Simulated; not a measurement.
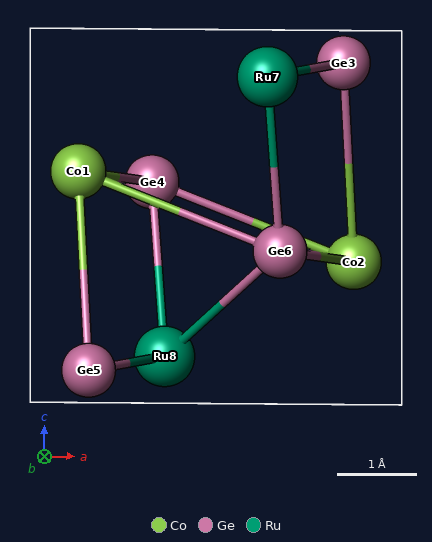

**Figure 1.** The structure as given in the input (ball-and-stick view of the cell of the calculation, along the b axis; atoms are numbered from 1 in the order of the input).

**CoGe2Ru: geometry relaxation (part 1 of 3)**

The run: geometry relaxation of CoGe2Ru (8 atoms in the cell). Method and program: DFT PBE, scalar-relativistic, plane waves, PAW, spin-polarised.

The structure was made by a generator, so it may or may not be a known phase. Figures and captions count atoms from 1; the log counts them from 0 in places.

**What the program printed**
```
Engine: dft, x86_64-unknown-linux-gnu
Pseudopotentials: kind: paw
Pseudopotential: Co, paw, valence charge 17, recommended cutoff 420 eV (normal), Co.paw
Pseudopotential: Ge, paw, valence charge 14, recommended cutoff 420 eV (normal), Ge.paw
Pseudopotential: Ru, paw, valence charge 16, recommended cutoff 420 eV (normal), Ru.paw
Functional definition: PBE
  parameter kappa = 0.804
  parameter beta = 0.06672455060314922
  exchange = pbe_x(kappa = kappa, mu = beta*pi^2/3)
  correlation = pbe_c(beta = beta)
Crystal: 8 atoms, lattice volume = 106.701 Å³
Basis set: ecut = 420 eV, 2103 PW (Γ), exchange–correlation on 64×64×64 points (8 copies of the dense FFT grid, shifted against one another)
Bands: 75, of which v1, the nominal top of the filled ones, is band 61 counted from 1 (60 counted from 0)
Symmetry: 2 space group operations
Space group: P21 (ITA 4), of the structure as read, at distance tolerance 4.7e-5 Å
Magnetic group: BNS 4.7 (UNI 14), of the structure as read, at distance tolerance 4.7e-5 Å
k-points: 170 of 512 (time reversal used)
Non-local potential: Co, projectors of the file, l = 0: 3, l = 1: 2, l = 2: 3, l = 3: 1
Non-local potential: Ge, projectors of the file, l = 0: 2, l = 1: 2, l = 2: 3, l = 3: 1
Non-local potential: Ru, projectors of the file, l = 0: 3, l = 1: 2, l = 2: 2, l = 3: 1
PAW form: soft (Blöchl's): semilocal exchange-correlation on the pseudo side does not see the compensation charge
PAW one-centre angular grid: Co, 590 points (default); XC on 64 Gauss nodes
PAW one-centre angular grid: Ge, 590 points (default); XC on 64 Gauss nodes
PAW one-centre angular grid: Ru, 590 points (default); XC on 64 Gauss nodes
Initial density: superposition of atomic densities (chi_scale 0.1, normalization cell)
Starting moments: Σ|m| = 2.26 μB on 4 of 8 sites
Initial wavefunctions: pseudopotential atomic-orbital guess
Functional: x = pbe(κ = 0.804, μ = 0.2195149727645171), c = pbe(β = 0.06672455060314922)
SCF iter   1: F=—  HF=-39189.928771 eV  |F-HF|=—  |Δ(HF+E_count)|=         —  Δρ=4.07e-2 (↑4.07e-2 ↓3.48e-2)  dr2=6.14e0  dr2_m=1.33e-1  M=-2.004 μB ∫|m|=2.307 μB  β_m=0.30  ethr=3.10e-3  ⟨swp⟩=5.6  Hψ=79946  notcnv=0  defer=431
Mixer restart at iter 1: flushing history
preconditioner: auto → Kerker (q_TF=auto, 2.790 Å⁻¹)  [metal: Δε(μ)=0.006 eV  Ē_g=16.746 eV  σ=0.100 eV  W_gap=0.03  n_scr=32 (ndim 8)  ℏωp=34.1 eV  f_vac=0.000  D(μ)=0.94/eV (n_scr^D=0)]
spin=Collinear: Kerker preconditioning applied to the charge; magnetization (m = ρ↑ − ρ↓) channel mixes plain (no charge-response kernel on spin).
SCF iter   2: F=—  HF=-39189.333640 eV  |F-HF|=—  |Δ(HF+E_count)|=   5.95e-1  Δρ=2.70e-2 (↑2.70e-2 ↓2.52e-2)  dr2=3.26e0  dr2_m=6.46e-2  M=-1.992 μB ∫|m|=2.308 μB  β_m=0.55  ethr=3.10e-3  ⟨swp⟩=2.0  Hψ=31930  notcnv=0  defer=2246
SCF iter   3: F=—  HF=-39191.305609 eV  |F-HF|=—  |Δ(HF+E_count)|=    1.97e0  Δρ=1.26e-2 (↑1.18e-2 ↓1.26e-2)  dr2=5.42e-1  dr2_m=9.29e-3  M=-1.947 μB ∫|m|=2.295 μB  β_m=0.56  ethr=2.68e-3  ⟨swp⟩=2.1  Hψ=35072  notcnv=0  defer=2246
SCF iter   4: F=—  HF=-39191.269767 eV  |F-HF|=—  |Δ(HF+E_count)|=   3.58e-2  Δρ=1.26e-2 (↑1.26e-2 ↓9.12e-3)  dr2=7.67e-1  dr2_m=4.72e-3  M=-1.926 μB ∫|m|=2.269 μB  β_m=0.65  ethr=4.44e-4  ⟨swp⟩=2.1  Hψ=51524  notcnv=0  defer=2272
SCF iter   5: F=—  HF=-39191.193672 eV  |F-HF|=—  |Δ(HF+E_count)|=   7.61e-2  Δρ=8.30e-3 (↑6.83e-3 ↓8.30e-3)  dr2=1.23e-1  dr2_m=7.32e-4  M=-1.914 μB ∫|m|=2.246 μB  β_m=0.82  ethr=4.44e-4  ⟨swp⟩=2.1  Hψ=36479  notcnv=0  defer=2272
SCF iter   6: F=—  HF=-39191.256106 eV  |F-HF|=—  |Δ(HF+E_count)|=         —  Δρ=5.77e-3 (↑5.77e-3 ↓5.44e-3)  dr2=8.69e-2  dr2_m=1.11e-4  M=-1.939 μB ∫|m|=2.276 μB  β_m=0.82  ethr=1.01e-4  ⟨swp⟩=3.0  Hψ=52731  notcnv=0  defer=2242
Mixer restart at iter 6: flushing history
SCF iter   7: F=—  HF=-39191.280140 eV  |F-HF|=—  |Δ(HF+E_count)|=   2.40e-2  Δρ=7.19e-3 (↑6.16e-3 ↓7.19e-3)  dr2=9.22e-2  dr2_m=2.83e-4  M=-1.938 μB ∫|m|=2.275 μB  β_m=0.61  ethr=7.12e-5  ⟨swp⟩=2.0  Hψ=48757  notcnv=0  defer=2243
SCF iter   8: F=—  HF=-39191.257063 eV  |F-HF|=—  |Δ(HF+E_count)|=   2.31e-2  Δρ=8.66e-4 (↑5.54e-4 ↓8.66e-4)  dr2=7.10e-4  dr2_m=1.77e-4  M=-1.944 μB ∫|m|=2.284 μB  β_m=0.73  ethr=7.12e-5  ⟨swp⟩=2.0  Hψ=50829  notcnv=0  defer=2240
SCF iter   9: F=—  HF=-39191.256693 eV  |F-HF|=—  |Δ(HF+E_count)|=   3.70e-4  Δρ=3.87e-4 (↑2.42e-4 ↓3.87e-4)  dr2=1.52e-4  dr2_m=1.66e-5  M=-1.945 μB ∫|m|=2.285 μB  β_m=0.71  ethr=5.82e-7  ⟨swp⟩=2.0  Hψ=46294  notcnv=0  defer=2236
SCF iter  10: F=—  HF=-39191.256677 eV  |F-HF|=—  |Δ(HF+E_count)|=   1.57e-5  Δρ=4.08e-4 (↑4.08e-4 ↓3.74e-4)  dr2=3.81e-4  dr2_m=7.01e-7  M=-1.944 μB ∫|m|=2.285 μB  β_m=0.86  ethr=1.25e-7  ⟨swp⟩=2.0  Hψ=46260  notcnv=0  defer=2236
SCF iter  11: F=—  HF=-39191.256724 eV  |F-HF|=—  |Δ(HF+E_count)|=   4.71e-5  Δρ=6.04e-5 (↑6.04e-5 ↓5.42e-5)  dr2=1.41e-5  dr2_m=8.26e-8  M=-1.944 μB ∫|m|=2.284 μB  β_m=0.93  ethr=1.25e-7  ⟨swp⟩=2.0  Hψ=46377  notcnv=0  defer=2236
SCF iter  12: F=—  HF=-39191.256714 eV  |F-HF|=—  |Δ(HF+E_count)|=   9.85e-6  Δρ=3.99e-5 (↑3.99e-5 ↓2.02e-5)  dr2=2.69e-6  dr2_m=1.38e-7  M=-1.944 μB ∫|m|=2.284 μB  β_m=0.96  ethr=1.16e-8  ⟨swp⟩=2.0  Hψ=34355  notcnv=0  defer=2236
SCF iter  13: F=—  HF=-39191.256715 eV  |F-HF|=—  |Δ(HF+E_count)|=   7.72e-7  Δρ=1.26e-5 (↑1.26e-5 ↓4.37e-6)  dr2=2.20e-7  dr2_m=2.47e-8  M=-1.944 μB ∫|m|=2.285 μB  β_m=0.98  ethr=2.21e-9  ⟨swp⟩=2.0  Hψ=44518  notcnv=0  defer=2236
SCF iter  14: F=—  HF=-39191.256715 eV  |F-HF|=—  |Δ(HF+E_count)|=   3.63e-8  Δρ=1.49e-6 (↑1.39e-6 ↓1.49e-6)  dr2=1.21e-8  dr2_m=4.71e-10  M=-1.944 μB ∫|m|=2.285 μB  β_m=0.99  ethr=1.80e-10  ⟨swp⟩=2.0  Hψ=36872  notcnv=0  defer=2236
SCF iter  15: F=-39191.256715 eV  HF=-39191.256715 eV  |F-HF|=5.35e-9  |Δ(HF+E_count)|=  5.53e-10  Δρ=1.03e-6 (↑1.03e-6 ↓9.67e-7)  dr2=6.03e-9  dr2_m=2.52e-11  M=-1.944 μB ∫|m|=2.285 μB  ethr=9.93e-12  ⟨swp⟩=7.8  Hψ=89057  notcnv=0
SCF 1 converged in 15 iterations: F = -39191.256715 eV  dr2 = 6.03e-9
  greatest PAW one-centre occupation: 1.001 electrons in one spin orbital (limit 2), on the Co atom at site 1 (counted from 0), in its partial waves of l = 1
relax step   1: F+E_penalty+E_count = -39191.25671487 eV  Δ(F+E_penalty+E_count) = +0.000e0 eV  max|allowed force component| = 1.029e-1 eV/Å  Δτ_max = 0.0000 Å  P = +6.018 GPa  Ω = 106.701 Å³  fix = [volume]  reactions: volume +6.018 GPa  (15 SCF iters, dr2 threshold 1.00e-7 eV, accepted)
Initial density: handed on by an earlier stage of this run
Starting moments: Σ|m| = 2.26 μB on 4 of 8 sites; this step starts from the density that it was given
Initial wavefunctions: those handed on with the density
iter 1 solved again at ethr=9.66e-7 eV; its pass at ethr=3.10e-3 eV (dr2=1.18e-3 eV) is discarded
SCF iter   1: F=—  HF=-39191.261647 eV  |F-HF|=—  |Δ(HF+E_count)|=         —  Δρ=1.28e-3 (↑1.28e-3 ↓6.56e-4)  dr2=1.10e-3  dr2_m=4.55e-4  M=-1.945 μB ∫|m|=2.284 μB  β_m=0.65  ethr=9.66e-7  ⟨swp⟩=2.0  Hψ=87532  notcnv=0
preconditioner: auto → Kerker (q_TF=auto, 2.491 Å⁻¹)  [metal: Δε(μ)=0.005 eV  Ē_g=17.065 eV  σ=0.100 eV  W_gap=0.03  n_scr=26 (ndim 8)  ℏωp=34.1 eV  f_vac=0.000  D(μ)=1.66/eV (n_scr^D=6)]
spin=Collinear: Kerker preconditioning applied to the charge; magnetization (m = ρ↑ − ρ↓) channel mixes plain (no charge-response kernel on spin).
SCF iter   2: F=—  HF=-39191.261747 eV  |F-HF|=—  |Δ(HF+E_count)|=   9.98e-5  Δρ=5.14e-4 (↑5.14e-4 ↓3.04e-4)  dr2=2.54e-4  dr2_m=6.56e-5  M=-1.945 μB ∫|m|=2.283 μB  β_m=0.65  ethr=9.03e-7  ⟨swp⟩=2.0  Hψ=29817  notcnv=0
SCF iter   3: F=—  HF=-39191.261799 eV  |F-HF|=—  |Δ(HF+E_count)|=   5.20e-5  Δρ=1.90e-4 (↑1.23e-4 ↓1.90e-4)  dr2=5.74e-5  dr2_m=3.21e-6  M=-1.945 μB ∫|m|=2.284 μB  β_m=0.58  ethr=2.08e-7  ⟨swp⟩=2.0  Hψ=46302  notcnv=0
SCF iter   4: F=—  HF=-39191.261785 eV  |F-HF|=—  |Δ(HF+E_count)|=   1.37e-5  Δρ=6.16e-5 (↑6.16e-5 ↓5.31e-5)  dr2=1.38e-5  dr2_m=2.59e-7  M=-1.945 μB ∫|m|=2.283 μB  β_m=0.78  ethr=4.70e-8  ⟨swp⟩=2.0  Hψ=46404  notcnv=0
SCF iter   5: F=—  HF=-39191.261793 eV  |F-HF|=—  |Δ(HF+E_count)|=   7.80e-6  Δρ=2.17e-5 (↑1.90e-5 ↓2.17e-5)  dr2=3.15e-6  dr2_m=4.49e-8  M=-1.945 μB ∫|m|=2.284 μB  β_m=0.83  ethr=1.13e-8  ⟨swp⟩=2.0  Hψ=33967  notcnv=0
SCF iter   6: F=—  HF=-39191.261793 eV  |F-HF|=—  |Δ(HF+E_count)|=   1.76e-7  Δρ=1.42e-5 (↑8.65e-6 ↓1.42e-5)  dr2=6.91e-7  dr2_m=2.35e-8  M=-1.945 μB ∫|m|=2.284 μB  β_m=0.89  ethr=2.58e-9  ⟨swp⟩=2.0  Hψ=40806  notcnv=0
SCF iter   7: F=—  HF=-39191.261793 eV  |F-HF|=—  |Δ(HF+E_count)|=   4.37e-7  Δρ=8.13e-6 (↑8.13e-6 ↓5.56e-6)  dr2=1.77e-7  dr2_m=3.28e-9  M=-1.945 μB ∫|m|=2.284 μB  β_m=0.81  ethr=5.66e-10  ⟨swp⟩=2.0  Hψ=40819  notcnv=0
SCF iter   8: F=—  HF=-39191.261793 eV  |F-HF|=—  |Δ(HF+E_count)|=   1.10e-7  Δρ=3.14e-6 (↑1.69e-6 ↓3.14e-6)  dr2=1.22e-8  dr2_m=1.99e-9  M=-1.945 μB ∫|m|=2.284 μB  β_m=0.91  ethr=1.45e-10  ⟨swp⟩=2.0  Hψ=43066  notcnv=0
SCF iter   9: F=—  HF=-39191.261793 eV  |F-HF|=—  |Δ(HF+E_count)|=   5.35e-8  Δρ=1.82e-6 (↑1.82e-6 ↓1.36e-6)  dr2=1.25e-8  dr2_m=8.31e-11  M=-1.945 μB ∫|m|=2.284 μB  β_m=0.93  ethr=9.97e-12  ⟨swp⟩=2.0  Hψ=46264  notcnv=0
SCF iter  10: F=-39191.261793 eV  HF=-39191.261793 eV  |F-HF|=4.82e-7  |Δ(HF+E_count)|=   5.12e-8  Δρ=1.24e-5 (↑1.24e-5 ↓7.09e-6)  dr2=5.21e-7  dr2_m=8.54e-9  M=-1.945 μB ∫|m|=2.284 μB  ethr=9.97e-12  ⟨swp⟩=1.0  Hψ=59281  notcnv=0
SCF 2 converged in 10 iterations: F = -39191.261793 eV  dr2 = 5.21e-7
relax step   2: F+E_penalty+E_count = -39191.26179271 eV  Δ(F+E_penalty+E_count) = -5.078e-3 eV  max|allowed force component| = 6.180e-2 eV/Å  Δτ_max = 0.0098 Å  P = +5.670 GPa  Ω = 106.701 Å³  energy of the carried Pulay correction = +2.704e-15 eV  fix = [volume]  reactions: volume +5.670 GPa  (10 SCF iters, dr2 threshold 6.62e-7 eV, accepted)
iter 1 solved again at ethr=3.60e-6 eV; its pass at ethr=3.10e-3 eV (dr2=4.39e-3 eV) is discarded
```

Time and hardware: the PBE fixed-volume relaxation behind this (8 atoms in its input) needed 12 min (wall time) on 4 threads of Intel Xeon at 2.7 GHz, with a peak memory of 2 GiB. Launch command: `dft run input.yaml --threads 4 --pin off --max-ram 8192MiB --backend cpu --events-out ev --progress --plain --runs-dir out`. The host was shared, so the time is rough. The program was a development build.
